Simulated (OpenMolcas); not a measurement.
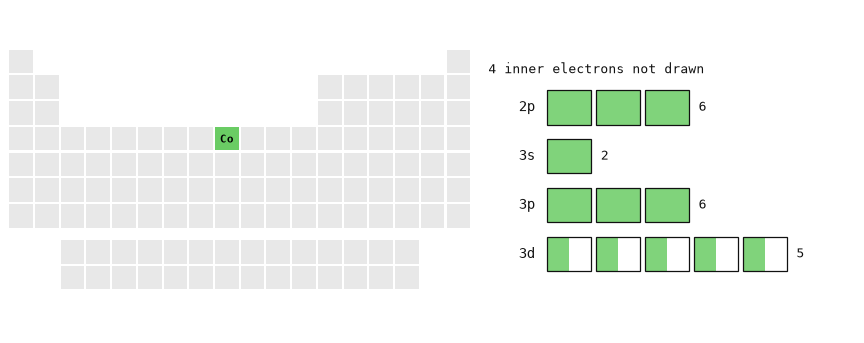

**Figure 1.** Left, the place of cobalt in the periodic table; right, the outer shells of the leading configuration of the lowest level: a box for each of the 2l + 1 orbitals, shaded by the share of the shell that is filled, with the electron count at the right.

## Multiconfigurational calculation for Co⁴⁺ (part 1 of 2)

Co⁴⁺, among 6 point charges of −2 e at 2.04 Å, octahedron (Oh), whose field is part of the energies. Computed at this level: state-averaged CASSCF, active space 5 electrons in the shell 3d, basis ANO-RCC-VDZP, DKH2 scalar Hamiltonian, spin-orbit coupling by RASSI with atomic mean-field integrals (OpenMolcas).

Input:
```
&GATEWAY
Coord
1

Co 0.0 0.0 0.0
Basis=ANO-RCC-VDZP
Group=XYZ
NoMove
AngMom=0.0 0.0 0.0
AMFI
XField
3 Angstrom 0
2.040000 0.000000 0.000000 -2.000000
0.000000 2.040000 0.000000 -2.000000
0.000000 0.000000 2.040000 -2.000000
&SEWARD
&RASSCF
FileOrb=start.orb
Symmetry=1
Spin=6
nActEl=5 0 0
Inactive=3 6
Ras2=5 0
CIRoot=1 1 1
SDav=1
CIMx=300
Iter=120 100
PrWF=0.3
OrbListing=Nothing
MaxOrb=0
>>> COPY $Project.JobIph JOB001
&RASSCF
FileOrb=start.orb
Symmetry=1
Spin=4
nActEl=5 0 0
Inactive=3 6
Ras2=5 0
CIRoot=24 24 1
SDav=24
CIMx=300
Iter=120 100
PrWF=0.3
OrbListing=Nothing
MaxOrb=0
>>> COPY $Project.JobIph JOB002
&RASSCF
FileOrb=start.orb
Symmetry=1
Spin=2
nActEl=5 0 0
Inactive=3 6
Ras2=5 0
CIRoot=75 75 1
SDav=75
CIMx=300
Iter=120 100
PrWF=0.3
OrbListing=Nothing
MaxOrb=0
>>> COPY $Project.JobIph JOB003
&RASSI
NrOfJobIphs=3 1 24 75
1
1 2 3 4 5 6 7 8 9 10 11 12 13 14 15 16 17 18 19 20 21 22 23 24
1 2 3 4 5 6 7 8 9 10 11 12 13 14 15 16 17 18 19 20 21 22 23 24 25 26 27
28 29 30 31 32 33 34 35 36 37 38 39 40 41 42 43 44 45 46 47 48 49 50 51
52 53 54 55 56 57 58 59 60 61 62 63 64 65 66 67 68 69 70 71 72 73 74 75
IphNames
JOB001
JOB002
JOB003
EJob
SpinOrbit
DIPRint=1.0
SOCoupling=1000.0
Subsets=2
Property=9
'ANGMOM' 1 'ANGMOM' 2 'ANGMOM' 3 'MLTPL  1' 1 'MLTPL  1' 2 'MLTPL  1' 3
'AMFI' 1 'AMFI' 2 'AMFI' 3
SOProperty=3
'ANGMOM' 1 'ANGMOM' 2 'ANGMOM' 3
```

The file start.orb holds starting orbitals from an earlier step. A driver script formed the levels outside the program, from RASSI's spin-orbit matrix and the active-space energies, averaged over the components of each term or state.

Hardware: 1 thread of Intel Xeon (Granite Rapids), 64 GiB of memory available, shared host.

Command:
```bash
OMP_NUM_THREADS=1 MOLCAS_MEM=1689 MOLCAS_PROJECT=a pymolcas a.inp > a.log  # once for each step of the input, in one work folder
```

Log (extracts):
```
--- SEWARD ---
Basis set label: CO.ANO-RCC...5S4P2D1F.

      Electronic valence basis set:
      ------------------
      Associated Effective Charge  27.000000 au
      Associated Actual Charge     27.000000 au
      Nuclear Model: Point charge

      Shell  nPrim  nBasis  Cartesian Spherical Contaminant
         s      21       5        X
         p      15       4        X
         d      10       2                 X
         f       6       1                 X
                  Relativistic Douglas-Kroll-Hess integrals:
                    - DKH order of Hamiltonian: 2
                    - DKH order of Properties : 0
                  Atomic mean-field integrals
--- RASSCF ---
Wave function specifications:
      -----------------------------

      Number of closed shell electrons          18
      Number of electrons in active shells       5
      Max number of holes in RAS1 space          0
      Max nr of electrons in RAS3 space          0
      Number of inactive orbitals                9
      Number of active orbitals                  5
      Number of secondary orbitals              20
      Spin quantum number                      2.5
      State symmetry                             1
Orbital specifications:
      -----------------------

      Symmetry species                           1   2
                                                ag  au
      Frozen orbitals                            0   0
      Inactive orbitals                          3   6
      Active orbitals                            5   0
      RAS1 orbitals                              0   0
      RAS2 orbitals                              5   0
      RAS3 orbitals                              0   0
      Secondary orbitals                         7  13
      Deleted orbitals                           0   0
      Number of basis functions                 15  19
      Number of CSFs                             1
      Number of root(s) required                 1
      Iter CI   SX   CI       RASSCF       Energy    max ROT     max BLB   max BLB  Level Ln srch  Step   QN
          iter iter root      energy       change     param      element    value   shift minimum  type update
 Nr of preliminary CI iterations:   1
      Total energies have been shifted. Add                -1000.00 au
        1   1    5    1  -399.72088375    0.00E+00  -2.24E-01*   6  12 2 -7.19E-01*  0.00   0.00    SX    NO
        2   1    5    1  -400.45770637   -7.37E-01* -2.71E-02    6  12 2  3.22E-01*  0.15   0.00    SX    NO
        3   1    4    1  -400.48411359   -2.64E-02* -2.17E-02    6  12 2 -4.34E-02*  0.04   0.00    SX    NO
        4   1    4    1  -400.48670777   -2.59E-03* -9.11E-03    6  12 2  3.43E-02*  0.09   0.00    SX    NO
        5   1    4    1  -400.48730389   -5.96E-04* -3.01E-03    6  12 2 -1.49E-02*  0.07   0.68    QN   YES
        6   1    3    1  -400.48747394   -1.70E-04* -3.42E-05    3  12 2  1.04E-04*  0.07   1.01    QN   YES
        7   1    3    1  -400.48747395   -1.50E-08*  1.98E-06    5  11 2  1.15E-05   0.07   1.05    QN   YES
        8   1    2    1  -400.48747395   -1.03E-10   8.38E-08    6  12 2  1.05E-06   0.07   1.05    QN   YES
      Convergence after  8 iterations
        9   1    2    1  -400.48747395    4.55E-13   8.38E-08    3   9 1 -1.95E-08   0.07   1.05    QN   YES
      Natural orbitals and occupation numbers for root  1
      sym 1:   1.000000   1.000000   1.000000   1.000000   1.000000
::    RASSCF root number  1 Total energy:  -1400.48747395
--- RASSCF ---
Wave function specifications:
      -----------------------------

      Number of closed shell electrons          18
      Number of electrons in active shells       5
      Max number of holes in RAS1 space          0
      Max nr of electrons in RAS3 space          0
      Number of inactive orbitals                9
      Number of active orbitals                  5
      Number of secondary orbitals              20
      Spin quantum number                      1.5
      State symmetry                             1
Orbital specifications:
      -----------------------

      Symmetry species                           1   2
                                                ag  au
      Frozen orbitals                            0   0
      Inactive orbitals                          3   6
      Active orbitals                            5   0
      RAS1 orbitals                              0   0
      RAS2 orbitals                              5   0
      RAS3 orbitals                              0   0
      Secondary orbitals                         7  13
      Deleted orbitals                           0   0
      Number of basis functions                 15  19
      Number of CSFs                            24
      Number of root(s) required                24
      Iter CI   SX   CI       RASSCF       Energy    max ROT     max BLB   max BLB  Level Ln srch  Step   QN
          iter iter root      energy       change     param      element    value   shift minimum  type update
 Nr of preliminary CI iterations:   1
      Total energies have been shifted. Add                -1000.00 au
        1   1    3    0  -400.24211965    0.00E+00   1.36E-02    4  11 1 -2.52E-02*  0.07   0.00    SX    NO
        2   1    4    0  -400.24328201   -1.16E-03* -4.14E-03    4  10 2 -1.98E-02*  0.04   0.00    SX    NO
        3   1    4    0  -400.24342895   -1.47E-04*  2.35E-03    4  10 2  7.24E-03*  0.06   0.00    SX    NO
        4   1    4    0  -400.24346281   -3.39E-05*  1.11E-03    4  10 2 -3.84E-03*  0.05   0.00    SX    NO
        5   1    4    0  -400.24347079   -7.98E-06* -3.67E-04    4  10 2  1.84E-03*  0.05   0.67    QN   YES
        6   1    2    0  -400.24347331   -2.52E-06*  1.43E-06    4  11 1 -3.45E-06   0.05   1.00    QN   YES
        7   1    2    0  -400.24347331   -2.52E-11   7.41E-08    4  10 2 -4.53E-07   0.05   1.04    QN   YES
      Convergence after  7 iterations
        8   1    2    0  -400.24347331   -1.14E-12   7.41E-08    4  10 2 -4.09E-08   0.05   1.04    QN   YES
      Natural orbitals and occupation numbers for root  1
      sym 1:   1.043689   1.406851   0.950457   1.009091   0.589911
      Natural orbitals and occupation numbers for root  2
      sym 1:   1.406748   1.042781   0.950806   0.589701   1.009964
      Natural orbitals and occupation numbers for root  3
      sym 1:   0.970946   1.021952   1.008890   1.426967   0.571245
::    RASSCF root number  1 Total energy:  -1400.29677494
::    RASSCF root number  2 Total energy:  -1400.29677494
::    RASSCF root number  3 Total energy:  -1400.29677494
::    RASSCF root number  4 Total energy:  -1400.29528993
::    RASSCF root number  5 Total energy:  -1400.29528993
::    RASSCF root number  6 Total energy:  -1400.29528993
::    RASSCF root number  7 Total energy:  -1400.29477539
::    RASSCF root number  8 Total energy:  -1400.29477539
::    RASSCF root number  9 Total energy:  -1400.29455159
::    RASSCF root number 10 Total energy:  -1400.26287503
::    RASSCF root number 11 Total energy:  -1400.26287503
::    RASSCF root number 12 Total energy:  -1400.26287503
::    RASSCF root number 13 Total energy:  -1400.24891675
::    RASSCF root number 14 Total energy:  -1400.24891675
::    RASSCF root number 15 Total energy:  -1400.24891675
::    RASSCF root number 16 Total energy:  -1400.24784177
::    RASSCF root number 17 Total energy:  -1400.24784177
::    RASSCF root number 18 Total energy:  -1400.16574783
::    RASSCF root number 19 Total energy:  -1400.16574783
::    RASSCF root number 20 Total energy:  -1400.16574783
::    RASSCF root number 21 Total energy:  -1400.16385542
::    RASSCF root number 22 Total energy:  -1400.16385542
::    RASSCF root number 23 Total energy:  -1400.16385542
::    RASSCF root number 24 Total energy:  -1400.16319384
--- RASSCF ---
Wave function specifications:
      -----------------------------

      Number of closed shell electrons          18
      Number of electrons in active shells       5
      Max number of holes in RAS1 space          0
      Max nr of electrons in RAS3 space          0
      Number of inactive orbitals                9
      Number of active orbitals                  5
      Number of secondary orbitals              20
      Spin quantum number                      0.5
      State symmetry                             1
Orbital specifications:
      -----------------------

      Symmetry species                           1   2
                                                ag  au
      Frozen orbitals                            0   0
      Inactive orbitals                          3   6
      Active orbitals                            5   0
      RAS1 orbitals                              0   0
      RAS2 orbitals                              5   0
      RAS3 orbitals                              0   0
      Secondary orbitals                         7  13
      Deleted orbitals                           0   0
      Number of basis functions                 15  19
      Number of CSFs                            75
      Number of root(s) required                75
      Iter CI   SX   CI       RASSCF       Energy    max ROT     max BLB   max BLB  Level Ln srch  Step   QN
          iter iter root      energy       change     param      element    value   shift minimum  type update
 Nr of preliminary CI iterations:   1
      Total energies have been shifted. Add                -1000.00 au
        1   1    3    0  -400.09789132    0.00E+00  -6.08E-03    8  15 1 -1.23E-02*  0.05   0.00    SX    NO
        2   1    4    0  -400.09831460   -4.23E-04* -1.90E-03    4  10 2 -1.22E-02*  0.04   0.00    SX    NO
        3   1    4    0  -400.09837043   -5.58E-05*  1.09E-03    4  10 2  4.56E-03*  0.04   0.00    SX    NO
        4   1    4    0  -400.09838362   -1.32E-05* -5.21E-04    4  10 2 -2.45E-03*  0.04   0.00    SX    NO
        5   1    4    0  -400.09838683   -3.21E-06*  1.74E-04    4  10 2  1.19E-03*  0.04   0.67    QN   YES
        6   1    2    0  -400.09838789   -1.05E-06*  4.99E-07    8  15 1 -1.21E-06   0.04   1.00    QN   YES
        7   1    2    0  -400.09838789   -5.23E-12  -3.22E-08    4  10 2 -2.56E-07   0.04   1.11    QN   YES
      Convergence after  7 iterations
        8   1    2    0  -400.09838789   -4.55E-13  -3.22E-08    4  10 2 -1.56E-08   0.04   1.11    QN   YES
      Natural orbitals and occupation numbers for root  1
      sym 1:   1.013815   1.263819   0.717799   1.277205   0.727362
      Natural orbitals and occupation numbers for root  2
      sym 1:   1.278354   0.724483   1.008838   1.269751   0.718575
      Natural orbitals and occupation numbers for root  3
      sym 1:   1.265166   1.252714   0.711245   1.029066   0.741809
::    RASSCF root number  1 Total energy:  -1400.21521064
::    RASSCF root number  2 Total energy:  -1400.21521064
::    RASSCF root number  3 Total energy:  -1400.21521064
::    RASSCF root number  4 Total energy:  -1400.21462384
::    RASSCF root number  5 Total energy:  -1400.21401316
::    RASSCF root number  6 Total energy:  -1400.21401316
::    RASSCF root number  7 Total energy:  -1400.21401316
::    RASSCF root number  8 Total energy:  -1400.21393029
::    RASSCF root number  9 Total energy:  -1400.21393029
::    RASSCF root number 10 Total energy:  -1400.21393029
::    RASSCF root number 11 Total energy:  -1400.21360144
::    RASSCF root number 12 Total energy:  -1400.21360144
::    RASSCF root number 13 Total energy:  -1400.21276842
::    RASSCF root number 14 Total energy:  -1400.18164795
::    RASSCF root number 15 Total energy:  -1400.18164795
::    RASSCF root number 16 Total energy:  -1400.18164795
::    RASSCF root number 17 Total energy:  -1400.17707137
::    RASSCF root number 18 Total energy:  -1400.17707137
::    RASSCF root number 19 Total energy:  -1400.17027781
::    RASSCF root number 20 Total energy:  -1400.17027781
::    RASSCF root number 21 Total energy:  -1400.17027781
::    RASSCF root number 22 Total energy:  -1400.16926638
::    RASSCF root number 23 Total energy:  -1400.16618428
::    RASSCF root number 24 Total energy:  -1400.16618428
::    RASSCF root number 25 Total energy:  -1400.16618428
::    RASSCF root number 26 Total energy:  -1400.15122534
::    RASSCF root number 27 Total energy:  -1400.15122534
::    RASSCF root number 28 Total energy:  -1400.15122534
::    RASSCF root number 29 Total energy:  -1400.15030821
::    RASSCF root number 30 Total energy:  -1400.15030821
```

(Continued in part 2.) Outcome of the run: converged.

Timing: the OpenMolcas run behind this needed 17 s on one thread of Intel Xeon 6975P-C (Granite Rapids). The machine was shared with other jobs.
